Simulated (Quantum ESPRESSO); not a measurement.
# Magnetic state of CrCl3 from several starts, part 2 of 2

Does CrCl3 prefer parallel or opposed moments?

Quantum ESPRESSO 7.5; PBEsol; plane waves with GBRV 1.5 PBEsol potentials, no spin-orbit coupling.

So far, absolute magnetization (μB): step 2 (run 1 (ferro ++)) 6.63.

### 3. Run 2, typed as antiferro +−

Contents of pw.in:

```
&CONTROL
  calculation = 'scf'
  prefix = 'pwscf'
  outdir = './tmp'
  pseudo_dir = './pseudo'
  disk_io = 'nowf'
/
&SYSTEM
  ibrav = 0
  celldm(1) = 8
  nat = 8
  ntyp = 3
  ecutwfc = 40
  ecutrho = 280
  nbnd = 47
  occupations = 'smearing'
  smearing = 'fd'
  degauss = 0.00367493
  nspin = 2
  starting_magnetization(1) = 0.2143
  starting_magnetization(2) = -0.2143
  starting_magnetization(3) = 0
/
&ELECTRONS
  conv_thr = 1.6d-08
  electron_maxstep = 150
  mixing_beta = 0.3
/
ATOMIC_SPECIES
Cr1    51.9961 cr_pbesol_v1.5.uspp.F.UPF
Cr2    51.9961 cr_pbesol_v1.5.uspp.F.UPF
Cl     35.4500 cl_pbesol_v1.4.uspp.F.UPF
CELL_PARAMETERS alat
   0.7081878643461    0.4088724541223    1.4082561263661
  -0.7081878643461    0.4088724541223    1.4082561263661
   0.0000000000000   -0.8177449082446    1.4082561263661
ATOMIC_POSITIONS crystal
Cr1     0.3334694100    0.3334694100    0.3334694100
Cr2     0.6665305900    0.6665305900    0.6665305900
Cl      0.7189922000    0.0743753200    0.4306540800
Cl      0.9256246800    0.5693459200    0.2810078000
Cl      0.0743753200    0.4306540800    0.7189922000
Cl      0.5693459200    0.2810078000    0.9256246800
Cl      0.2810078000    0.9256246800    0.5693459200
Cl      0.4306540800    0.7189922000    0.0743753200
K_POINTS automatic
4 4 4 0 0 0
```

Launch:

```bash
$ OMP_NUM_THREADS=1 mpirun -n 4 pw.x -nk 4 -in pw.in > pw.out
```

Output:

```text
[banner, memory and clock lines left out]
Program PWSCF v.7.5 starts

     Message from routine setup:
     using ibrav=0 with symmetry is DISCOURAGED, use correct ibrav instead

     bravais-lattice index     =            0
     lattice parameter (alat)  =       8.0000  a.u.
     unit-cell volume          =    1252.6773 (a.u.)^3
     number of atoms/cell      =            8
     number of atomic types    =            3
     number of electrons       =        70.00
     number of Kohn-Sham states=           47
     kinetic-energy cutoff     =      40.0000  Ry
     charge density cutoff     =     280.0000  Ry
     scf convergence threshold =      1.6E-08
     mixing beta               =       0.3000
     number of iterations used =            8  plain     mixing
     Exchange-correlation= SLA  PW   PSX  PSC
                           (   1   4  10   8   0   0   0)

     celldm(1)=   8.000000  celldm(2)=   0.000000  celldm(3)=   0.000000
     celldm(4)=   0.000000  celldm(5)=   0.000000  celldm(6)=   0.000000

     crystal axes: (cart. coord. in units of alat)
               a(1) = (   0.708188   0.408872   1.408256 )
               a(2) = (  -0.708188   0.408872   1.408256 )
               a(3) = (   0.000000  -0.817745   1.408256 )

     reciprocal axes: (cart. coord. in units 2 pi/alat)
               b(1) = (  0.706027  0.407625  0.236699 )
               b(2) = ( -0.706027  0.407625  0.236699 )
               b(3) = ( -0.000000 -0.815250  0.236699 )

     PseudoPot. # 1 for Cr read from file:
     cr_pbesol_v1.5.uspp.F.UPF
     Pseudo is Ultrasoft + core correction, Zval = 14.0

     PseudoPot. # 2 for Cr read from file:
     cr_pbesol_v1.5.uspp.F.UPF
     Pseudo is Ultrasoft + core correction, Zval = 14.0

     PseudoPot. # 3 for Cl read from file:
     cl_pbesol_v1.4.uspp.F.UPF
     Pseudo is Ultrasoft + core correction, Zval =  7.0

     atomic species   valence    mass     pseudopotential
     Cr1              14.00    51.99610     Cr( 1.00)
     Cr2              14.00    51.99610     Cr( 1.00)
     Cl                7.00    35.45000     Cl( 1.00)

     Starting magnetic structure
     atomic species   magnetization
     Cr1             0.214
     Cr2            -0.214
     Cl              0.000

      3 Sym. Ops. (no inversion) found

   Cartesian axes

     site n.     atom                  positions (alat units)
         1        Cr1    tau(   1) = (  -0.0000000   0.0000000   1.4088310  )
         2        Cr2    tau(   2) = (  -0.0000000   0.0000000   2.8159374  )
         3        Cl     tau(   3) = (   0.4565099  -0.0277791   1.7237359  )
         4        Cl     tau(   4) = (   0.2523123   0.3814596   2.5010325  )
         5        Cl     tau(   5) = (  -0.2523123  -0.3814596   1.7237359  )
         6        Cl     tau(   6) = (   0.2041976  -0.4092387   2.5010325  )
         7        Cl     tau(   7) = (  -0.4565099   0.0277791   2.5010325  )
         8        Cl     tau(   8) = (  -0.2041976   0.4092387   1.7237359  )

     number of k points=    14  Fermi-Dirac smearing, width (Ry)=  0.0037
                       cart. coord. in units 2pi/alat
        k(    1) = (   0.0000000   0.0000000   0.0000000), wk =   0.0156250
        k(    2) = (  -0.0000000  -0.2038125   0.0591748), wk =   0.0937500
        k(    3) = (   0.0000000   0.4076251  -0.1183497), wk =   0.0468750
        k(    4) = (  -0.1765068  -0.1019063   0.1183497), wk =   0.0937500
        k(    5) = (  -0.1765068   0.5095313  -0.0591748), wk =   0.0937500
        [... 9 further k-points ...]

     Dense  grid:    99037 G-vectors     FFT dimensions: (  72,  72,  72)

     Smooth grid:    42879 G-vectors     FFT dimensions: (  54,  54,  54)

     Check: negative core charge=   -0.000003
     Generating pointlists ...
     new r_m :   0.2291 (alat units)  1.8324 (a.u.) for type    1
     new r_m :   0.2291 (alat units)  1.8324 (a.u.) for type    2
     new r_m :   0.2291 (alat units)  1.8324 (a.u.) for type    3

     Initial potential from superposition of free atoms

     starting charge      67.9999, renormalised to      70.0000

     negative rho (up, down):  4.799E-02 4.799E-02
     Starting wfcs are   44 randomized atomic wfcs +    3 random wfcs

     Self-consistent Calculation

     iteration #  1     ecut=    40.00 Ry     beta= 0.30
     Davidson diagonalization with overlap
     ethr =  1.00E-02,  avg # of iterations =  5.2

     Threshold (ethr) on eigenvalues was too large:
     Diagonalizing with lowered threshold

     Davidson diagonalization with overlap
     ethr =  4.75E-04,  avg # of iterations =  2.1

     negative rho (up, down):  4.707E-02 4.707E-02

     total energy              =    -550.60100526 Ry
     estimated scf accuracy    <       0.40627265 Ry

     total magnetization       =     0.00 Bohr mag/cell
     absolute magnetization    =     6.15 Bohr mag/cell

     iteration #  2     ecut=    40.00 Ry     beta= 0.30
     Davidson diagonalization with overlap
     ethr =  5.80E-04,  avg # of iterations =  2.0

     negative rho (up, down):  4.628E-02 4.628E-02

     total energy              =    -550.61930830 Ry
     estimated scf accuracy    <       0.10513835 Ry

     total magnetization       =    -0.00 Bohr mag/cell
     absolute magnetization    =     6.36 Bohr mag/cell

     [... further iterations left out ...]

     iteration # 12     ecut=    40.00 Ry     beta= 0.30
     Davidson diagonalization with overlap
     ethr =  2.08E-10,  avg # of iterations =  2.0

     negative rho (up, down):  4.783E-02 4.783E-02

     total energy              =    -550.65307860 Ry
     estimated scf accuracy    <       0.00000002 Ry

     total magnetization       =     0.00 Bohr mag/cell
     absolute magnetization    =     6.46 Bohr mag/cell

     iteration # 13     ecut=    40.00 Ry     beta= 0.30
     Davidson diagonalization with overlap
     ethr =  2.50E-11,  avg # of iterations =  3.3

     negative rho (up, down):  4.783E-02 4.783E-02

     Magnetic moment per site  (integrated on atomic sphere of radius R)
     atom   1 (R=0.229)  charge= 11.7289  magn=  2.6210
     atom   2 (R=0.229)  charge= 11.7289  magn= -2.6210
     atom   3 (R=0.229)  charge=  5.0862  magn=  0.0002
     atom   4 (R=0.229)  charge=  5.0862  magn= -0.0002
     atom   5 (R=0.229)  charge=  5.0862  magn=  0.0002
     atom   6 (R=0.229)  charge=  5.0862  magn= -0.0002
     atom   7 (R=0.229)  charge=  5.0862  magn= -0.0002
     atom   8 (R=0.229)  charge=  5.0862  magn=  0.0002

     End of self-consistent calculation

     [... lines left out ...]
     the Fermi energy is     4.5086 ev

!    total energy              =    -550.65307883 Ry
     estimated scf accuracy    <       0.00000001 Ry
     smearing contrib. (-TS)   =      -0.00000000 Ry
     internal energy E=F+TS    =    -550.65307882 Ry

     The total energy is F=E-TS. E is the sum of the following terms:
     one-electron contribution =    -381.11939230 Ry
     hartree contribution      =     210.58363122 Ry
     xc contribution           =    -100.56024175 Ry
     ewald contribution        =    -279.55707599 Ry

     total magnetization       =    -0.00 Bohr mag/cell
     absolute magnetization    =     6.46 Bohr mag/cell

     convergence has been achieved in  13 iterations
```

Run time: 69 s. Hardware: 4 MPI ranks of Intel Xeon Platinum 8488C (Sapphire Rapids), shared host; peak memory 0.98 GiB.

Spin moment in the atom's sphere by atom:

| atom | spin moment in the atom's sphere (μB) |
| --- | --- |
| Cr1 | 2.62 |
| Cr2 | -2.62 |
| Cl3 | 0.00 |
| Cl4 | 0.00 |
| Cl5 | 0.00 |
| Cl6 | 0.00 |
| Cl7 | 0.00 |
| Cl8 | 0.00 |

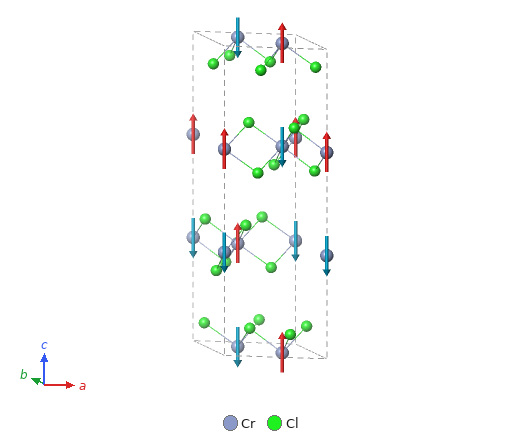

Spin moment in the atom's sphere as arrows, the longest 2.62 μB. Up and down stand for the sign. Arrows give size and sign along the axis of quantisation, drawn up and down the page. The two directions have two colours. Bonds to atoms that aren't drawn are left out. Some periodic images of atoms are drawn too.

Read from the output:

* smearing term TS: 5.62e-8 eV
* magnetization: 0 μB
* absolute magnetization: 6.457 μB
* final state: antiferromagnetic

### 4. Energies of the orders

An order is kept where moments of 0.15 μB or more survive with the typed signs; meshes match where a doubled cell samples the same k points as the first cell.

Orders:

| start | final state | typed order kept | energy over the lowest (meV a seeded atom) | largest site moment (μB) | net moment (μB a cell of the first run) | mesh matched | CPU time (s) |
| --- | --- | --- | --- | --- | --- | --- | --- |
| ferro ++ | ferromagnetic | yes | 0 | 2.673 | 6 | yes | 301.7 |
| antiferro +- | antiferromagnetic | yes | 11.9 | 2.621 | 0 | yes | 272.9 |

### 5. Results

```
lowest state found      : ferromagnetic (from ferro ++)
largest site moment     : 2.67 μB
next state with moments : antiferromagnetic, 11.9 meV a seeded atom higher
```

**Reading.** Only these 2 starts were compared; other wavevectors, canted and longer-period orders were not. No Hubbard term acts here. In such compounds local and semilocal functionals without one often delocalise the d electrons, and can shrink or lose moments and miss the size, sign and order of the couplings.

[Logs and program files are shortened in this print: banners, set-up blocks, solver, clock and traceback lines can be left out without a mark of their own.]

[Logs are printed without paths, hosts, clocks, repeated set-up lines and the standing remarks that a program may print on its own settings, such as how far it seeks lower states.]

[Hosts, paths, dates, database ids (printed as entryN), source tags and the programs' standing remarks are cut or masked in the printed files.]

[Where a cell is said to come from a database of computed structures, the database is the Materials Project.]
